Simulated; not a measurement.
## Run report: C$_{2}$H$_{4}$AlCl, single-point calculation

System: C$_{2}$H$_{4}$AlCl.
Method: RKS wB97M-V/def2-TZVPP.

The geometry comes from this level: PBE0-D4/def2-TZVP.

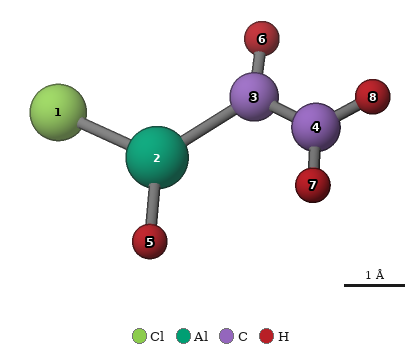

Fig. 1: The structure as given in the input (ball-and-stick view, seen at a tilt; atoms are numbered from 1 in the order of the input). Sticks mark near contacts. Bond lengths as drawn: Al–C 1.93 Å, Al–Cl 2.10 Å, Al–H 1.58 Å, C–C 1.34 Å and C–H 1.09 Å.

The input
```yaml
crystal:
  periodic: [false, false, false]
  atoms:
    - {symbol: Cl, position_ang: [0.031654, 0.261825, 3.561593]}
    - {symbol: Al, position_ang: [0.197904, -0.660100, 1.681257]}
    - {symbol: C, position_ang: [-0.410593, 0.252170, 0.097888]}
    - {symbol: C, position_ang: [-0.293571, -0.364671, -1.081176]}
    - {symbol: H, position_ang: [0.827456, -2.104183, 1.604885]}
    - {symbol: H, position_ang: [-0.848560, 1.248927, 0.104175]}
    - {symbol: H, position_ang: [0.134216, -1.362119, -1.168652]}
    - {symbol: H, position_ang: [-0.614989, 0.085737, -2.018580]}
basis:
  gaussian: {orbitals: def2-TZVPP}
hamiltonian: {xc: {name: wB97M-V}}
```

Hardware: 2 threads of Arm Neoverse V2, 23 GiB of memory available, shared host.

Run as:
```bash
dft run in.yaml --threads 2 --pin off --events-out ev --progress --plain --max-ram 4352MiB
```

Log
```
Functional definition: wB97M-V
  name "wB97M-V"
  cite "Mardirossian & Head-Gordon, J. Chem. Phys. 144, 214110 (2016) doi:10.1063/1.4952647"
  cite "Becke, J. Chem. Phys. 107, 8554 (1997) doi:10.1063/1.475007"
  cite "Vydrov & Van Voorhis, J. Chem. Phys. 133, 244103 (2010) doi:10.1063/1.3521275"
  # Of w^i u^j: cxij and so on, Table III.
  parameter omega = 0.3/bohr
  parameter cx = 0.15
  parameter cx01 = 1.007
  parameter cx10 = 0.259
  parameter css00 = 0.443
  parameter css04 = -1.437
  parameter css10 = -4.535
  parameter css20 = -3.390
  parameter css43 = 4.278
  parameter cos00 = 1.000
  parameter cos10 = 1.358
  parameter cos20 = 2.924
  parameter cos21 = -8.812
  parameter cos60 = -1.390
  parameter cos61 = 9.142
  parameter b = 6.0
  parameter c = 0.01
  gx(w, u) = 1 - cx + cx01*u + cx10*w
  gss(w, u) = css00 + css04*u^4 + css10*w + css20*w^2 + css43*w^4*u^3
  gos(w, u) = cos00 + cos10*w + (cos20 + cos21*u)*w^2 + (cos60 + cos61*u)*w^6
  exchange = spin_sum(e_x_unif_sr(omega)*gx(b97_w, b97_u_x)) + cx*exact_x_sr(omega) + exact_x_lr(omega)
  correlation = spin_sum(e_c_pw_mod_same_spin*gss(b97_w, b97_u_same))
      + integral(e_c_pw_mod_opposite_spin*gos(b97_w_opposite, b97_u_opposite)) + vv10(b, c)
1178 factors; their error is unknown
266 factors; integrals over basis functions are off by at most 3.1e-5 eV
mean field evaluation 1: about -21255.5154 eV, gradient 3.9e1 eV
mean field evaluation 2: about -21257.1693 eV, gradient 2.9e1 eV
mean field evaluation 4: about -21259.1831 eV, gradient 1.0e0 eV
mean field evaluation 8: about -21259.2061 eV, gradient 3.9e-1 eV
mean field evaluation 16: about -21259.2063 eV, gradient 4.6e-5 eV
mean field -21259.20629533 eV, -781.2614213459 hartree, gradient 4.6e-5 eV, S^2 0.000000; 0 other end points of the search recorded, 0 dependent functions left out
reference -21259.20634430 eV, -781.2614231454 hartree; 23, 23 occupied and 179, 179 virtual orbitals, 1178 factors
Total energy: -21259.20634430 eV, -781.2614231454 hartree
```

Summary

```csv
quantity,value
outcome,converged
total energy,−21259.2063 eV
SCF solution under orbital rotations,stable
wall time,8.5 s (CPU time 16 s)
peak memory,0.44 GiB
```
